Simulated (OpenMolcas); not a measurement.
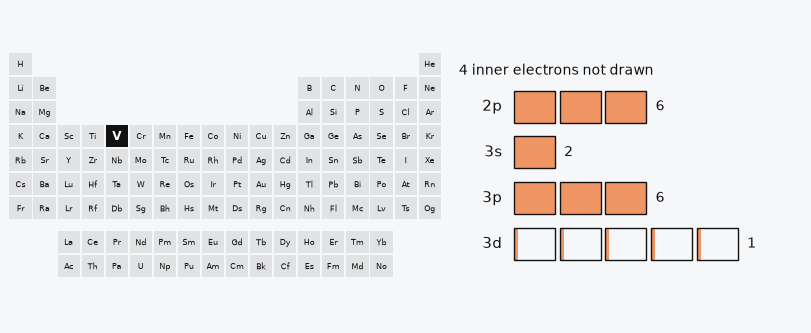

Figure 1. Left, the place of vanadium in the periodic table; right, the outer shells of the leading configuration of the lowest level: a box for each of the 2l + 1 orbitals, shaded by the share of the shell that is filled, with the electron count at the right.

V⁴⁺: multiconfigurational calculation

- system: V⁴⁺, among 4 point charges of −1.25 e at 2.05 Å, tetrahedron (Td), whose field is part of the energies.
- method: state-averaged CASSCF, active space 1 electron in the shell 3d, basis ANO-RCC-VDZP, DKH2 scalar Hamiltonian, spin-orbit coupling by RASSI with atomic mean-field integrals (OpenMolcas)

### Results in brief

- outcome: converged
- energy of the lowest spin-free term: −949.85174 hartree
- energy of the lowest spin-orbit level: −949.85215 hartree
- largest spread among components of a term: 0.0 cm⁻¹
- hardware: 1 CPU thread, shared host
- wall time: 1.7 s

### Notes

To bear in mind: point charges lack covalency, field too small at true ligand charges.

### Input file
```
&GATEWAY
Coord
1

V 0.0 0.0 0.0
Basis=ANO-RCC-VDZP
Group=NoSym
NoMove
AngMom=0.0 0.0 0.0
AMFI
XField
4 Angstrom 0
1.183568 1.183568 1.183568 -1.250000
1.183568 -1.183568 -1.183568 -1.250000
-1.183568 1.183568 -1.183568 -1.250000
-1.183568 -1.183568 1.183568 -1.250000
&SEWARD
&RASSCF
FileOrb=start.orb
Symmetry=1
Spin=2
nActEl=1 0 0
Inactive=9
Ras2=5
CIRoot=5 5 1
SDav=5
CIMx=300
Iter=120 100
PrWF=0.3
OrbListing=Nothing
MaxOrb=0
>>> COPY $Project.JobIph JOB001
&RASSI
NrOfJobIphs=1 5
1 2 3 4 5
IphNames
JOB001
EJob
SpinOrbit
DIPRint=1.0
SOCoupling=1000.0
Subsets=2
Property=9
'ANGMOM' 1 'ANGMOM' 2 'ANGMOM' 3 'MLTPL  1' 1 'MLTPL  1' 2 'MLTPL  1' 3
'AMFI' 1 'AMFI' 2 'AMFI' 3
SOProperty=3
'ANGMOM' 1 'ANGMOM' 2 'ANGMOM' 3
```

The file start.orb holds starting orbitals from an earlier step. A driver script formed the levels outside the program, from RASSI's spin-orbit matrix and the active-space energies, averaged over the components of each term or state.

Run as:
```bash
OMP_NUM_THREADS=1 MOLCAS_MEM=1689 MOLCAS_PROJECT=a pymolcas a.inp > a.log  # once for each step of the input, in one work folder
```

### Log (extracts)
```
--- SEWARD ---
Basis set label: V.ANO-RCC...5S4P2D1F.

      Electronic valence basis set:
      ------------------
      Associated Effective Charge  23.000000 au
      Associated Actual Charge     23.000000 au
      Nuclear Model: Point charge

      Shell  nPrim  nBasis  Cartesian Spherical Contaminant
         s      21       5        X
         p      15       4        X
         d      10       2                 X
         f       6       1                 X
                  Relativistic Douglas-Kroll-Hess integrals:
                    - DKH order of Hamiltonian: 2
                    - DKH order of Properties : 0
                  Atomic mean-field integrals
--- RASSCF ---
Wave function specifications:
      -----------------------------

      Number of closed shell electrons          18
      Number of electrons in active shells       1
      Max number of holes in RAS1 space          0
      Max nr of electrons in RAS3 space          0
      Number of inactive orbitals                9
      Number of active orbitals                  5
      Number of secondary orbitals              20
      Spin quantum number                      0.5
      State symmetry                             1
Orbital specifications:
      -----------------------

      Symmetry species                           1
                                                 a
      Frozen orbitals                            0
      Inactive orbitals                          9
      Active orbitals                            5
      RAS1 orbitals                              0
      RAS2 orbitals                              5
      RAS3 orbitals                              0
      Secondary orbitals                        20
      Deleted orbitals                           0
      Number of basis functions                 34
      Number of CSFs                             5
      Number of root(s) required                 5
      Iter CI   SX   CI       RASSCF       Energy    max ROT     max BLB   max BLB  Level Ln srch  Step   QN
          iter iter root      energy       change     param      element    value   shift minimum  type update
 Nr of preliminary CI iterations:   1
        1   1    7    0  -949.57237404    0.00E+00  -3.38E-01*   7  20 1 -5.27E-01*  0.00   0.00    SX    NO
        2   1    6    0  -949.84469769   -2.72E-01* -5.39E-02    8  21 1  8.29E-02*  0.05   0.00    SX    NO
        3   1    5    0  -949.84864476   -3.95E-03* -2.46E-02    9  22 1 -1.22E-02*  0.01   0.00    SX    NO
        4   1    5    0  -949.84901314   -3.68E-04* -9.76E-03    9  22 1  5.02E-03*  0.02   0.00    SX    NO
        5   1    5    0  -949.84906964   -5.65E-05* -3.03E-03    9  22 1 -1.89E-03*  0.02   0.69    QN   YES
        6   1    4    0  -949.84908375   -1.41E-05* -6.10E-04    9  22 1 -1.19E-04*  0.02   0.99    QN   YES
        7   1    4    0  -949.84908387   -1.18E-07*  1.99E-04    8  21 1  8.26E-05   0.02   0.66    QN   YES
        8   1    3    0  -949.84908392   -4.72E-08* -4.59E-06    8  13 1  1.85E-05   0.02   1.02    QN   YES
        9   1    3    0  -949.84908392   -3.53E-10   2.25E-06    9  10 1  6.02E-06   0.02   1.43    QN   YES
      Convergence after  9 iterations
       10   1    3    0  -949.84908392   -4.21E-11   2.25E-06   12  25 1  1.37E-07   0.02   1.43    QN   YES
      Natural orbitals and occupation numbers for root  1
      sym 1:   0.000000  -0.000000   0.000000   0.000000   1.000000
      Natural orbitals and occupation numbers for root  2
      sym 1:  -0.000000   0.000000   1.000000   0.000000   0.000000
      Natural orbitals and occupation numbers for root  3
      sym 1:   1.000000   0.000000   0.000000   0.000000  -0.000000
::    RASSCF root number  1 Total energy:   -949.85173954
::    RASSCF root number  2 Total energy:   -949.85173954
::    RASSCF root number  3 Total energy:   -949.84731350
::    RASSCF root number  4 Total energy:   -949.84731350
::    RASSCF root number  5 Total energy:   -949.84731350
--- RASSI ---
SPIN-FREE ENERGIES:
  (Shifted by EMIN (a.u.) =       -949.8517395401)

 SF State       Relative EMIN(au)   Rel lowest level(eV)    D:o, cm**(-1)      L_eff

     1             0.0000000000        0.0000000000              0.0000         2.0
     2             0.0000000000        0.0000000000              0.0000         2.0
     3             0.0044260395        0.1204386702            971.4034         2.0
     4             0.0044260395        0.1204386702            971.4034         2.0
     5             0.0044260395        0.1204386702            971.4034         2.0
     Dipole printing threshold changed to   1.00000000E+00

++ Dipole transition strengths (spin-free states):
   -----------------------------------------------
     for osc. strength at least  1.00000000E+00

  ( Max oscillator strength is only    3.2576234486861088E-009 )
--
Eigenvalues of complex Hamiltonian:
   -----------------------------------
  (Shifted by EMIN (a.u.) =       -949.8517395401)

 SO State       Relative EMIN(au)   Rel lowest level(eV)    D:o, cm**(-1)     J-value

     1            -0.0004067862        0.0000000000              0.0000         1.7
     2            -0.0004067862        0.0000000000              0.0000         1.8
     3            -0.0004067862        0.0000000000              0.0000         1.1
     4            -0.0004067862        0.0000000000              0.0000         1.1
     5             0.0042936518        0.1279054321           1031.6269         2.0
     6             0.0042936518        0.1279054321           1031.6269         2.0
     7             0.0042936518        0.1279054321           1031.6269         1.5
     8             0.0042936518        0.1279054321           1031.6269         1.5
     9             0.0055043873        0.1608512235           1297.3526         2.0
    10             0.0055043873        0.1608512235           1297.3526         2.0
Weights of the five most important spin-orbit-free states for each spin-orbit state.

 SO State  Total energy (au)           Spin-free states, spin, and weights
 -------------------------------------------------------------------------------------------------------
    1        -0.000407       2 0.5  0.7227    1 0.5  0.1907    5 0.5  0.0567    4 0.5  0.0206    3 0.5  0.0092
    2        -0.000407       2 0.5  0.8978    4 0.5  0.0460    5 0.5  0.0330    1 0.5  0.0157    3 0.5  0.0076
    3        -0.000407       1 0.5  0.7482    2 0.5  0.1653    3 0.5  0.0446    4 0.5  0.0400    5 0.5  0.0019
    4        -0.000407       1 0.5  0.8723    3 0.5  0.0540    2 0.5  0.0412    5 0.5  0.0237    4 0.5  0.0088
    5         0.004294       5 0.5  0.6090    4 0.5  0.1545    3 0.5  0.1500    2 0.5  0.0598    1 0.5  0.0268
    6         0.004294       5 0.5  0.6090    4 0.5  0.1547    3 0.5  0.1498    2 0.5  0.0599    1 0.5  0.0267
    7         0.004294       3 0.5  0.4594    4 0.5  0.4540    1 0.5  0.0598    2 0.5  0.0267    5 0.5  0.0000
    8         0.004294       3 0.5  0.4587    4 0.5  0.4547    1 0.5  0.0598    2 0.5  0.0267    5 0.5  0.0000
    9         0.005504       5 0.5  0.3333    4 0.5  0.3333    3 0.5  0.3333    2 0.5  0.0000    1 0.5  0.0000
   10         0.005504       5 0.5  0.3333    4 0.5  0.3333    3 0.5  0.3333    1 0.5  0.0000    2 0.5  0.0000
 -------------------------------------------------------------------------------------------------------
```

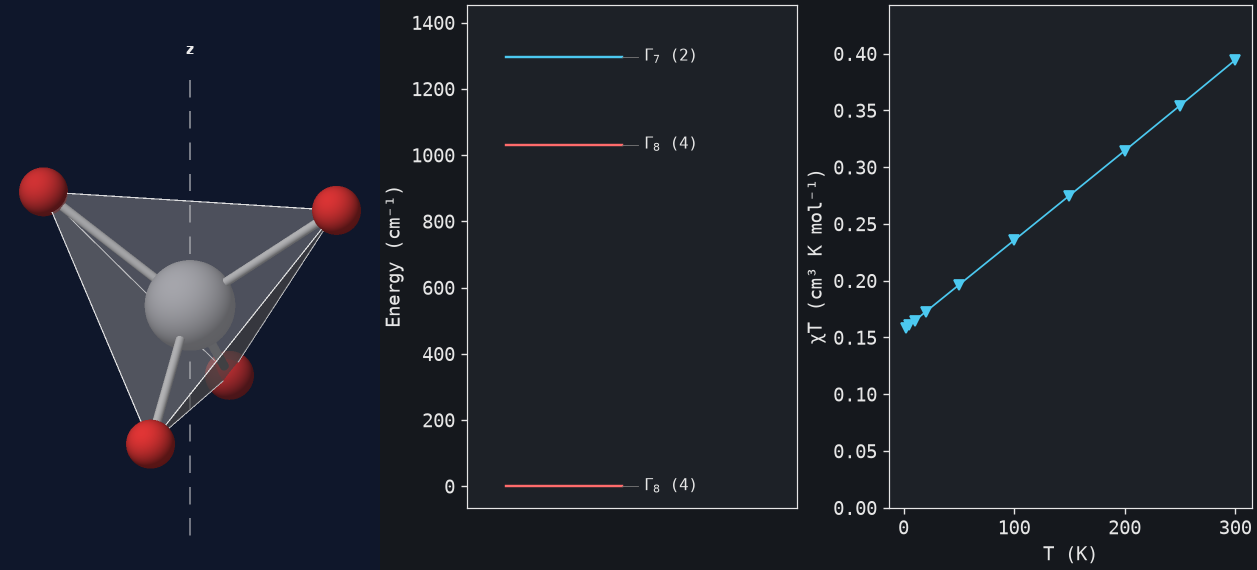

Figure 2. V⁴⁺ (3d) among 4 point charges of −1.25 e at 2.05 Å, arranged as: tetrahedron (Td), with its levels and susceptibility. Labels give the representation in O, Td, D4 or D3 as the site allows (double group for half-integer spin) where it could be assigned and, in brackets, the degeneracy; spin-free states, where drawn, share the zero of the spin-orbit levels. Powder susceptibility by Van Vleck's formula. The ground level is Γ₈, 4-fold degenerate, 100 % from states of spin multiplicity 2. The next level lies at 1,030 cm⁻¹ (Γ₈). χT is 0.158 cm³ K mol⁻¹ at 2 K and 0.394 at 300 K, an effective moment of 1.78 μB.
